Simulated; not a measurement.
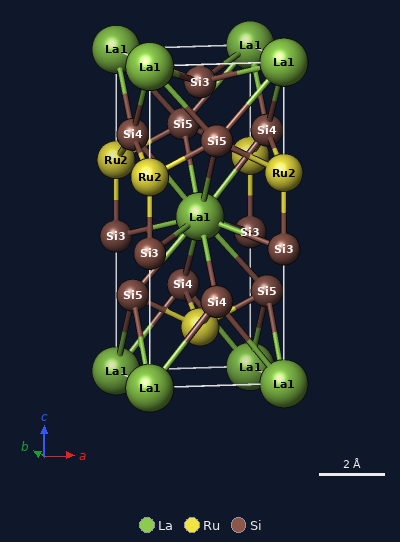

Fig. 1: The input geometry (ball-and-stick view of the cell 2 times as large as that of the calculation, set on its symmetry axes, seen slightly off an axis; atoms are numbered from 1 in the order of the input). An atom can appear more than once, as a periodic image.

**LaRuSi₃: single-point calculation**

LaRuSi₃ (5 atoms in the cell), computed with DFT, PBE, plane waves, PAW, no spin polarisation.

The structure derives from a Materials Project entry. Figures and captions count atoms from 1; the log counts them from 0 in places.

## Input
```yaml
crystal:
  lattice:
    - [-2.1348364088, 2.1348364088, 5.0026569098]
    - [2.1348364088, -2.1348364088, 5.0026569098]
    - [2.1348364088, 2.1348364088, -5.0026569098]
  atoms:
    - { symbol: La, position: [0.9988874753, 0.9988874753, 0.0] }
    - { symbol: Ru, position: [0.6552811345, 0.6552811345, 0.0] }
    - { symbol: Si, position: [0.4177580594, 0.4177580594, 0.0] }
    - { symbol: Si, position: [0.2610371604, 0.7610371604, 0.5] }
    - { symbol: Si, position: [0.7610371604, 0.2610371604, 0.5] }
basis:
  ecutwfc: 420
kpoints:
  mp_grid: { grid: [7, 7, 7] }
hamiltonian:
  xc: pbe
scf:
  occupations: { method: gaussian, width: 0.05 }
  lower_state_search: "off"
output:
  forces: true
  eigenvalues: true
  stress: true
```

Hardware: 8 threads of Arm Neoverse V2, 24 GiB of memory available, shared host.

Launched with:
```bash
dft run input.yaml --threads 8 --pin off --max-ram 14336MiB --backend cpu --events-out ev --progress --plain --runs-dir out
```

## Output
```
Engine: dft, aarch64-unknown-linux-gnu
Pseudopotentials: kind: paw
Pseudopotential: La, paw, valence charge 11, recommended cutoff 420 eV (normal), La.paw
Pseudopotential: Ru, paw, valence charge 16, recommended cutoff 420 eV (normal), Ru.paw
Pseudopotential: Si, paw, valence charge 4, recommended cutoff 420 eV (normal), Si.paw
Functional definition: PBE
  parameter kappa = 0.804
  parameter beta = 0.06672455060314922
  exchange = pbe_x(kappa = kappa, mu = beta*pi^2/3)
  correlation = pbe_c(beta = beta)
Crystal: 5 atoms, lattice volume = 91.199 Å³
Basis set: ecut = 420 eV, 1769 PW (Γ), exchange–correlation on 80×80×80 points (8 copies of the dense FFT grid, shifted against one another)
Bands: 25, of which v1, the nominal top of the filled ones, is band 20 counted from 1 (19 counted from 0)
Symmetry: 8 space group operations
Space group: I4mm (ITA 107), of the structure as read, at distance tolerance 4.5e-5 Å
k-points: 40 of 343 (time reversal used)
Non-local potential: La, projectors of the file, l = 0: 3, l = 1: 2, l = 2: 2, l = 3: 3
Non-local potential: Ru, projectors of the file, l = 0: 3, l = 1: 2, l = 2: 2, l = 3: 1
Non-local potential: Si, projectors of the file, l = 0: 2, l = 1: 2, l = 2: 2
PAW form: soft (Blöchl's): semilocal exchange-correlation on the pseudo side does not see the compensation charge
PAW one-centre angular grid: La, 590 points (default); XC on 64 Gauss nodes
PAW one-centre angular grid: Ru, 590 points (default); XC on 64 Gauss nodes
PAW one-centre angular grid: Si, 110 points (default); XC on 64 Gauss nodes
Initial density: superposition of atomic densities (neutral atoms: chi_scale 0, normalization atom), corrected by the library's trained network
Initial wavefunctions: pseudopotential atomic-orbital guess
Functional: x = pbe(κ = 0.804, μ = 0.2195149727645171), c = pbe(β = 0.06672455060314922)
SCF iter   1: F=—  HF=-14039.761997 eV  |F-HF|=—  |Δ(HF+E_count)|=         —  Δρ=3.77e-3  dr2=9.04e-3  ethr=1.77e-3  ⟨swp⟩=5.8  Hψ=4623  notcnv=0
preconditioner: auto → Kerker (q_TF=auto, 2.368 Å⁻¹)  [metal: Δε(μ)=0.023 eV  Ē_g=8.255 eV  σ=0.050 eV  W_gap=0.25  n_scr=14 (ndim 8)  ℏωp=20.9 eV  f_vac=0.000  D(μ)=2.42/eV (n_scr^D=14)]
SCF iter   2: F=—  HF=-14039.762887 eV  |F-HF|=—  |Δ(HF+E_count)|=   8.90e-4  Δρ=2.16e-3  dr2=3.20e-3  ethr=2.32e-5  ⟨swp⟩=2.4  Hψ=1856  notcnv=0  defer=4
SCF iter   3: F=—  HF=-14039.763631 eV  |F-HF|=—  |Δ(HF+E_count)|=   7.44e-4  Δρ=1.71e-3  dr2=4.53e-3  ethr=8.20e-6  ⟨swp⟩=2.0  Hψ=1379  notcnv=0  defer=5
SCF iter   4: F=—  HF=-14039.763134 eV  |F-HF|=—  |Δ(HF+E_count)|=   4.97e-4  Δρ=2.12e-4  dr2=4.73e-5  ethr=8.20e-6  ⟨swp⟩=2.0  Hψ=1248  notcnv=0  defer=4
SCF iter   5: F=—  HF=-14039.763133 eV  |F-HF|=—  |Δ(HF+E_count)|=   1.62e-6  Δρ=6.54e-5  dr2=2.20e-6  ethr=1.21e-7  ⟨swp⟩=2.0  Hψ=1651  notcnv=0  defer=4
SCF iter   6: F=—  HF=-14039.763134 eV  |F-HF|=—  |Δ(HF+E_count)|=   7.86e-7  Δρ=1.99e-5  dr2=5.66e-7  ethr=5.64e-9  ⟨swp⟩=2.3  Hψ=1567  notcnv=0  defer=4
SCF iter   7: F=-14039.763134 eV  HF=-14039.763134 eV  |F-HF|=9.87e-9  |Δ(HF+E_count)|=   3.87e-8  Δρ=3.35e-6  dr2=1.54e-8  ethr=2.56e-10  ⟨swp⟩=8.2  Hψ=4834  notcnv=0
SCF 1 converged in 7 iterations: F = -14039.763134 eV  dr2 = 1.54e-8
  greatest PAW one-centre occupation: 0.998 electrons in one spin orbital (limit 2), on the Ru atom at site 1 (counted from 0), in its partial waves of l = 0
```

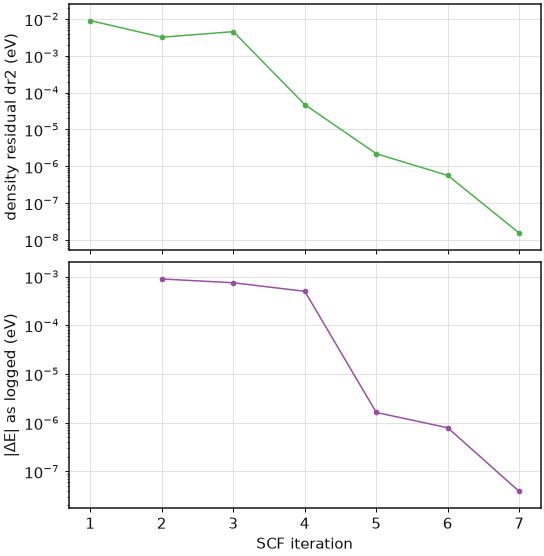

Fig. 2: Convergence of the self-consistent field: density residual dr2 and size of the energy change against the SCF iteration. The residual falls almost steadily, with no more than small rises.

```
SCF converged after 7 iterations
Free energy (F): -14039.763134 eV
Harris-Foulkes:  -14039.763134 eV  (|F-HF|=9.87e-9)
Internal energy: -14039.760047 eV  (E = F + TS)
E sigma→0 (E₀):  -14039.761590 eV
Entropy (-TS):   -0.003087 eV (-0.617 meV/atom)
Fermi energy:    12.591727 eV
--- Per-component energies (eV) ---
  E_band       = -155.227409
  E_kinetic    = 833.696850
  E_local      = -2615.327410  (includes V_loc(G=0)·N_el)
  E_nonlocal   = 515.443287
  E_hartree    = 968.077639
  E_xc         = -499.177089
  E_vxc        = -532.046205  (∫ρ·V_xc dr)
  E_paw        = -10415.489733  (= ΣΔE_a)
  E_vpaw       = -293.143304  (= ΣTr[D̂ρ^β])
  E_aug_tail   = -0.000137  (compensation charges beyond the density's cutoff)
  E_ewald      = -2826.983453
  E_smearing   = -0.003087  (= −TS)
  E_closure    = 0.000000  (closes the sum)
  Σ components = -14039.763134   (vs F -14039.763134, Δ=0.00e0)
--- Forces (eV/Å), atoms counted from 1 ---
  atom   1  La    -0.00000000     0.00000000    -0.01786810
  atom   2  Ru     0.00000000     0.00000000    -0.02978452
  atom   3  Si    -0.00000000     0.00000000     0.00771734
  atom   4  Si    -0.00000000     0.00000000     0.01993405
  atom   5  Si     0.00000000     0.00000000     0.01993405
  max |Σ_I F_I| component: 6.72e-5 eV/Å
--- Stress (GPa, compression-positive) ---
       -0.039836       0.000000      -0.000000
        0.000000      -0.039836      -0.000000
       -0.000000       0.000000       0.020280
  P = ⅓ Tr σ = -0.0198 GPa (-0.198 kbar)
--- Band table (eV; the first three rows and the last of 40) ---
  k-point 0: bands = ["-59.4972", "-29.5678", "-29.5678", "-29.5580", "-19.5067", "-3.4587", "-3.2217", "-3.2217", "1.4301", "6.3462", "6.6772", "8.1900", "8.1900", "9.3391", "9.7582", "10.6168", "10.8298", "11.7628", "11.7628", "13.1060", "13.1060", "14.2366", "14.8617", "14.9645", "15.0591"]
  k-point 1: bands = ["-59.4972", "-29.5686", "-29.5685", "-29.5578", "-19.5000", "-3.4444", "-3.3079", "-3.2777", "1.8099", "5.9931", "6.3434", "7.8624", "8.5476", "9.6968", "10.3288", "10.5260", "10.6397", "11.5912", "11.8829", "12.2355", "12.8800", "14.4306", "14.9463", "15.0281", "15.0511"]
  k-point 2: bands = ["-59.4971", "-29.5702", "-29.5702", "-29.5573", "-19.4855", "-3.4708", "-3.4002", "-3.3892", "2.7294", "5.1318", "5.9875", "7.9137", "9.0738", "9.1677", "9.6186", "10.4769", "11.1486", "11.2169", "11.6087", "12.0498", "13.9325", "14.7087", "14.8763", "15.0552", "15.1273"]
  k-point 39: bands = ["-59.4972", "-29.5686", "-29.5678", "-29.5581", "-19.5012", "-3.5904", "-3.3048", "-3.2190", "2.3908", "5.2876", "6.1494", "8.4733", "8.7275", "8.9550", "10.2941", "10.3783", "10.7387", "11.1830", "13.1226", "13.5431", "13.9327", "14.3634", "14.4666", "14.8116", "15.0748"]
```

## Key numbers

| quantity | value |
| --- | --- |
| outcome | converged |
| space group (tolerance 0.01 Å) | I4mm (107) |
| electrons treated | 39 |
| free energy | −14039.7631 eV |
| Fermi energy | 12.592 eV |
| gap on the k-point mesh | none (metallic) |
| pressure | −0.02 GPa |
| largest force (length of the vector) | 0.030 eV/Å |
| wall time | 1.4 s (CPU time 9.8 s) |
| peak memory | 0.46 GiB |

## Remarks

Settings chosen away from the usual ones: kpoints.mp_grid.grid set to [7, 7, 7] (from [10, 10, 10]); scf.lower_state_search set to off. These settings are looser than, or depart from, a standard set-up, so the numbers are not reference values for this system.
